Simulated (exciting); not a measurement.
# The O K absorption edge of RbIO₃, electron and core hole interacting

RbIO₃ (space group R3m, No. 160), a = 6.375 Å and c = 7.866 Å. The all-electron program exciting solved the Bethe–Salpeter equation for the O K edge on LDA bands, with 37 empty bands on 3 × 3 × 3 k-points and a Lorentzian half width of 0.45 eV. The legend names which part of the interaction between the excited electron and the core hole is kept.

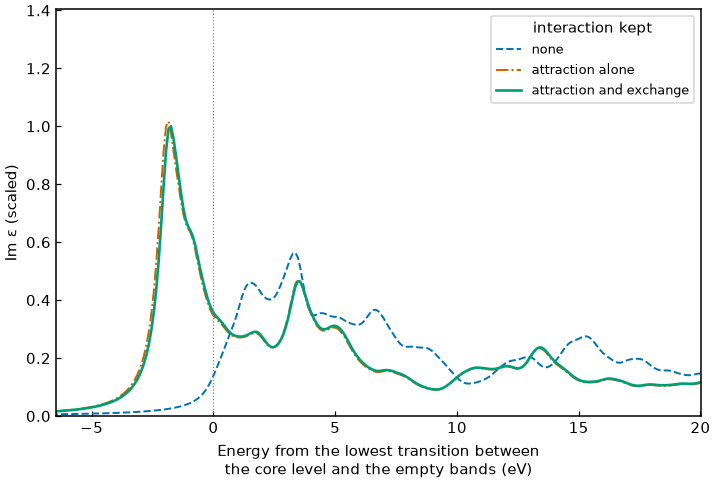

In the range drawn the curve without any interaction is highest at 3.3 eV, the one with the full interaction at −1.8 eV. Of the absorption drawn, the part below 3 eV rises from 24 to 48 %: the attraction between the electron and the hole moves weight down. The maximum at −1.8 eV lies under the onset: there the electron is bound to the core hole. On 27 k-points such energies aren't converged. With 27 k-points the small features at higher energy aren't all real. Whether RbIO₃ takes this structure at room conditions isn't tested here.

Values given without a source come from calculations.

Wall times in the study that this comes from, which may hold more runs than are used here (exciting, LDA, LAPW, RbIO3, 5 atoms, k-mesh 3×3×3), on shared hosts:

| run | empty bands | hardware | runs | wall time |
| --- | --- | --- | --- | --- |
| SCF | – | 2 MPI ranks of Intel Xeon at 2.50GHz (Skylake/Cascade Lake) | 2 | 8.7 to 9.8 min each |
| core-level BSE | 37 | 2 MPI ranks of Intel Xeon at 2.50GHz (Skylake/Cascade Lake) | 1 | 37 min |
| independent-particle core spectrum, from stored matrix elements | 37 | 2 threads of Intel Xeon at 2.50GHz (Skylake/Cascade Lake) | 1 | 4.5 s |
| core-level BSE without exchange, from stored matrix elements | 37 | 2 threads of Intel Xeon at 2.50GHz (Skylake/Cascade Lake) | 1 | 24 s |

Each time is that of one step. Some steps read the files of earlier runs, which need not all be listed here.
